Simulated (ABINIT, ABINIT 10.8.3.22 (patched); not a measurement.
**Quasiparticle gap of TaAgO3 (Pm-3m) in ABINIT**

How does a plane-wave GW calculation on TaAgO3 (Pm-3m) run from the first input to the gap?

Calculated with ABINIT 10.8.3.22 (patched build); PBEsol and many-body steps on it, plane waves.

## Step 1: The structure

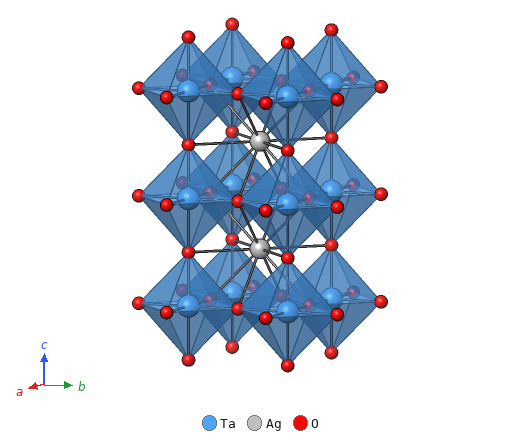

The cell as given, slightly off an axis (tantalum blue, silver light grey, oxygen red). 1×1×2 cells are drawn. Some periodic images of atoms are drawn too.

The cell and positions are those that the Materials Project relaxed with its own functionals (PBE, PBE+U or r2SCAN), kept fixed. Spin-orbit coupling is left out unless a step names it.

## Step 2: Ground state

This step: ABINIT 10.8.3.22 (patched build); DFT, PBEsol, plane waves, norm-conserving pseudopotentials.

The ground-state density comes first.

File run.abi:

```
acell 3*1.0 Angstrom
rprim 
  3.999370000000 0.000000000000 0.000000000000
  0.000000000000 3.999370000000 0.000000000000
  0.000000000000 0.000000000000 3.999370000000
ntypat 3
znucl 73 47 8
natom 5
typat 1 2 3 3 3
xred 
  0.000000000000 0.000000000000 0.000000000000
  0.500000000000 0.500000000000 0.500000000000
  0.000000000000 0.000000000000 0.500000000000
  0.000000000000 0.500000000000 0.000000000000
  0.500000000000 0.000000000000 0.000000000000
pp_dirpath "pseudos"
pseudos "Ta.upf, Ag.upf, O.upf"
ecut 37
ngkpt 6 6 6
nshiftk 1
shiftk 0 0 0
kptopt 1
chksymbreak 0
nband 31
occopt 1
tolvrs 1e-10
nstep 60
prtwf 0
optforces 0
optstress 0
indata_prefix "in"
outdata_prefix "out"
tmpdata_prefix "tmp"
```

On the command line:

```console
$ abinit run.abi > log
```

Numbers of over 12 decimals in the logs are rounded to 6 here.

Log:

```text
.Version 10.8.3.22 of ABINIT. v10.8.2 released Aug 2026.

 Symmetries : space group Pm -3 m (#221); Bravais cP (primitive cubic)
================================================================================
 Values of the parameters that define the memory need of the present run
     intxc =       0    ionmov =       0      iscf =       7    lmnmax =       8
     lnmax =       8     mgfft =      45  mpssoang =       4    mqgrid =    3001
     natom =       5  nloc_mem =       1    nspden =       1   nspinor =       1
    nsppol =       1      nsym =      48    n1xccc =    2501    ntypat =       3
    occopt =       1   xclevel =       2
-    mband =          31        mffmem =           1         mkmem =          20
       mpw =        4661          nfft =       91125          nkpt =          20
================================================================================
  Rough estimation (10% accuracy) of disk space for files :
================================================================================

--------------------------------------------------------------------------------
------------- Echo of variables that govern the present computation ------------
--------------------------------------------------------------------------------
 -outvars: echo values of preprocessed input variables --------
            acell      1.8897261259E+00  1.8897261259E+00  1.8897261259E+00 Bohr

      chksymbreak           0
             ecut      3.70000000E+01 Hartree
-          fftalg         112

              ixc     -116133
              kpt      0.00000000E+00  0.00000000E+00  0.00000000E+00
                       1.66666667E-01  0.00000000E+00  0.00000000E+00
                       3.33333333E-01  0.00000000E+00  0.00000000E+00
                       5.00000000E-01  0.00000000E+00  0.00000000E+00
                       1.66666667E-01  1.66666667E-01  0.00000000E+00
                       3.33333333E-01  1.66666667E-01  0.00000000E+00
                       5.00000000E-01  1.66666667E-01  0.00000000E+00
                       3.33333333E-01  3.33333333E-01  0.00000000E+00
                       5.00000000E-01  3.33333333E-01  0.00000000E+00
   [... 9 further rows ...]
                       5.00000000E-01  5.00000000E-01  3.33333333E-01
                       5.00000000E-01  5.00000000E-01  5.00000000E-01
         kptrlatt        6    0    0      0    6    0      0    0    6
          kptrlen      4.53462839E+01
P           mkmem          20
            natom           5
            nband          31
            ngfft          45      45      45
             nkpt          20
            nstep          60
             nsym          48
           ntypat           3
              occ      2.000000  2.000000  2.000000  2.000000  2.000000  2.000000
                       2.000000  2.000000  2.000000  2.000000  2.000000  2.000000
                       2.000000  2.000000  2.000000  2.000000  2.000000  2.000000
                       2.000000  2.000000  2.000000  2.000000  2.000000  2.000000
                       2.000000  0.000000  0.000000  0.000000  0.000000  0.000000
                       0.000000
        optforces           0
        optstress           0
            prtwf           0
            rprim      3.9993700000E+00  0.0000000000E+00  0.0000000000E+00
[...]
spgroup         221

           tolvrs      1.00000000E-10

             xred      0.0000000000E+00  0.0000000000E+00  0.0000000000E+00
[...]
znucl       73.00000   47.00000    8.00000

================================================================================

 chkinp: Checking input parameters for consistency.

================================================================================
== DATASET  1 ==================================================================
-   mpi_nproc: 1, omp_nthreads: -1 (-1 if OMP is not activated)

--- !DatasetInfo
iteration_state: {dtset: 1, }
dimensions: {natom: 5, nkpt: 20, mband: 31, nsppol: 1, nspinor: 1, nspden: 1, mpw: 4661, }
cutoff_energies: {ecut:  37.0, pawecutdg:  -1.0, }
electrons: {nelect:   5.00000000E+01, charge:   0.00000000E+00, occopt:   1.00000000E+00, tsmear:   1.00000000E-02, }

 Real(R)+Recip(G) space primitive vectors, cartesian coordinates (Bohr,Bohr^-1):
 R(1)=  7.5577140  0.0000000  0.0000000  G(1)=  0.1323151  0.0000000  0.0000000
 R(2)=  0.0000000  7.5577140  0.0000000  G(2)=  0.0000000  0.1323151  0.0000000
 R(3)=  0.0000000  0.0000000  7.5577140  G(3)=  0.0000000  0.0000000  0.1323151
 Unit cell volume ucvol=  4.3168937E+02 bohr^3
 Angles (23,13,12)=  9.00000000E+01  9.00000000E+01  9.00000000E+01 degrees

 getcut: wavevector=  0.0000  0.0000  0.0000  ngfft=  45  45  45
         ecut(hartree)=     37.000   => boxcut(ratio)=   2.12616

--- Pseudopotential description ------------------------------------------------
- Ta Generated using ONCVPSP code by D. R. Hamann
- 73.00000  13.00000  180301                  znucl, zion, pspdat
12 -116133 3 -1 1432                          pspcod,pspxc,lmax,lloc,mmax
     nproj     2     2     2     2
  pspatm : epsatm=   21.70780620
         --- l  ekb(1:nproj) -->
[...]
pspatm: atomic psp has been read  and splines computed

- Ag Generated using ONCVPSP code by D. R. Hamann
- 47.00000  19.00000  180301                  znucl, zion, pspdat
12 -116133 2 -1 1538                          pspcod,pspxc,lmax,lloc,mmax
     nproj     2     2     2     0
  pspatm : epsatm=   27.64581140
         --- l  ekb(1:nproj) -->
[...]
pspatm: atomic psp has been read  and splines computed

- O Generated using ONCVPSP code by D. R. Hamann
-  8.00000   6.00000  180301                  znucl, zion, pspdat
12 -116133 2 -1 936                           pspcod,pspxc,lmax,lloc,mmax
     nproj     2     2     1     0
  pspatm : epsatm=    6.22910120
         --- l  ekb(1:nproj) -->
[...]
2   -1.335834
 pspatm: atomic psp has been read  and splines computed

   3.40204606E+03                                ecore*ucvol(ha*bohr**3)
--------------------------------------------------------------------------------

_setup2: Arith. and geom. avg. npw (full set) are    4641.079    4641.064

================================================================================

--- !BeginCycle
iteration_state: {dtset: 1, }
solver: {iscf: 7, nstep: 60, nline: 4, wfoptalg: 0, }
tolerances: {tolvrs: 1.00E-10, }

     iter   Etot(hartree)      deltaE(h)  residm     vres2
 ETOT  1  -268.61905740041    -2.686E+02 2.208E-01 2.588E+03
 ETOT  2  -267.85341323073     7.656E-01 3.287E-02 5.525E+03
 ETOT  3  -269.49959120441    -1.646E+00 5.707E-02 2.772E+02
 ETOT  4  -269.54545780236    -4.587E-02 2.595E-02 7.358E+01
 ETOT  5  -269.54838207119    -2.924E-03 8.603E-04 3.926E+01
 ETOT  6  -269.55510573526    -6.724E-03 2.737E-02 9.143E-01
 ETOT  7  -269.55532965111    -2.239E-04 5.831E-03 1.847E-01
 ETOT  8  -269.55536541630    -3.577E-05 6.861E-04 7.071E-03
 ETOT  9  -269.55536677969    -1.363E-06 1.454E-04 1.465E-04
 ETOT 10  -269.55536679470    -1.501E-08 3.785E-05 1.693E-07
 ETOT 11  -269.55536679477    -6.810E-11 3.522E-05 2.294E-09
 ETOT 12  -269.55536679476     1.819E-12 3.696E-05 2.756E-10
 ETOT 13  -269.55536679475     1.035E-11 3.340E-05 9.690E-12

 At SCF step   13       vres2   =  9.69E-12 < tolvrs=  1.00E-10 =>converged.

--- !ResultsGS
iteration_state: {dtset: 1, }
comment   : Summary of ground state results
lattice_vectors:
- [  7.5577140,   0.0000000,   0.0000000, ]
- [  0.0000000,   7.5577140,   0.0000000, ]
- [  0.0000000,   0.0000000,   7.5577140, ]
lattice_lengths: [   7.55771,    7.55771,    7.55771, ]
lattice_angles: [ 90.000,  90.000,  90.000, ] # degrees, (23, 13, 12)
lattice_volume:   4.3168937E+02
convergence: {deltae:  1.035E-11, res2:  9.690E-12, residm:  3.340E-05, diffor:  0.000E+00, }
etotal    :  -2.69555367E+02
entropy   :   0.00000000E+00
fermie    :   2.22611329E-01
cartesian_stress_tensor: null
pressure_GPa: null
xred      :
- [  0.0000E+00,   0.0000E+00,   0.0000E+00, Ta]
- [  5.0000E-01,   5.0000E-01,   5.0000E-01, Ag]
- [  0.0000E+00,   0.0000E+00,   5.0000E-01,  O]
- [  0.0000E+00,   5.0000E-01,   0.0000E+00,  O]
- [  5.0000E-01,   0.0000E+00,   0.0000E+00,  O]
cartesian_forces: null
force_length_stats: {min: null, max: null, mean: null, }

 Integrated electronic density in atomic spheres:
 ------------------------------------------------
 Atom  Sphere_radius  Integrated_density
[...]
================================================================================

 ----iterations are completed or convergence reached----

 Mean square residual over all n,k,spin=   84.190E-09; max=  33.401E-06
 reduced coordinates (array xred) for    5 atoms
       0.000000000000      0.000000000000      0.000000000000
       0.500000000000      0.500000000000      0.500000000000
       0.000000000000      0.000000000000      0.500000000000
       0.000000000000      0.500000000000      0.000000000000
       0.500000000000      0.000000000000      0.000000000000
 rms dE/dt=  0.0000E+00; max dE/dt=  0.0000E+00; dE/dt below (all hartree)
    1       0.000000000000      0.000000000000      0.000000000000
    2       0.000000000000      0.000000000000      0.000000000000
    3       0.000000000000      0.000000000000      0.000000000000
    4       0.000000000000      0.000000000000      0.000000000000
    5       0.000000000000      0.000000000000      0.000000000000

 cartesian coordinates (angstrom) at end:
    1      0.000000     0.000000     0.000000
    2      1.999685     1.999685     1.999685
    3      0.000000     0.000000     1.999685
    4      0.000000     1.999685     0.000000
    5      1.999685     0.000000     0.000000
 length scales=  1.889726125908  1.889726125908  1.889726125908 bohr
              =  1.000000000000  1.000000000000  1.000000000000 angstroms
 prteigrs : about to open file out_EIG
 Fermi (or HOMO) energy (hartree) =   0.22261   Average Vxc (hartree)=  -0.43593
 Eigenvalues (hartree) for nkpt=  20  k points:
 kpt#   1, nband= 31, wtk=  0.00463, kpt=  0.0000  0.0000  0.0000 (reduced coord)
  -3.04547   -2.27319   -1.70627   -1.70627   -1.70627   -1.04132   -1.04132   -1.04132
  -0.43258   -0.40214   -0.40214    0.10850    0.10850    0.10850    0.16158    0.16158
   0.16477    0.16477    0.16477    0.17232    0.17232    0.17232    0.18141    0.18141
   0.18141    0.28096    0.30187    0.30187    0.30187    0.45683    0.45683
 prteigrs : prtvol=0 or 1, do not print more k-points.

--- !EnergyTerms
iteration_state     : {dtset: 1, }
comment             : Components of total free energy in Hartree
kinetic             :  1.03149105955940E+02
hartree             :  6.14443733492556E+01
xc                  : -4.99903136013554E+01
Ewald energy        : -1.83621520141871E+02
psp_core            :  7.88077327802366E+00
local_psp           : -2.03059143324089E+02
non_local_psp       : -5.35864231065620E+00
total_energy        : -2.69555366794753E+02
total_energy_eV     : -7.33497520052911E+03
band_energy         : -2.57306012290777E+01

== END DATASET(S) ==============================================================
================================================================================

 -outvars: echo values of variables after computation  --------
           etotal     -2.6955536679E+02
            nband          31
             nkpt          20
          spgroup         221
 [... the other variables as echoed above ...]

 Calculation completed.
```

It took 2.4 min on 1 MPI rank of Arm Neoverse V1, shared host; peak memory 0.12 GiB.

This step gave:

```yaml
total_energy: -7334.9752 eV
gap: 1.588 eV
k_of_the_valence_top: 0.5, 0.5, 0
k_of_the_conduction_bottom: 0, 0, 0
least_direct_gap: 2.171 eV
```

The gap is indirect, with the least direct gap 0.58 eV higher.

(Part 1 of 3 ends here.)

[Paths, hosts, dates, memory and timing lines, banners, echoed tables and standing remarks are left out of the program output.]

[Logs are printed without paths, hosts, clocks, repeated set-up lines and the standing remarks that a program may print on its own settings, such as how far it seeks lower states.]

[Runs of the session that timed out or met a known fault of the program may be left out.]

[Hosts, paths, dates, database ids (printed as entryN), source tags and the programs' standing remarks are cut or masked in the printed files.]

[G0W0 gaps are taken among the corrected bands and points alone; a level outside them can change the order at an edge.]

[Where the unnamed code stands beside ABINIT at settings called matched, ABINIT's density can come from a denser mesh and the files from another edition; pairs whose starting gaps differed by over 0.03 eV were left out, so agreement reads better than it is.]
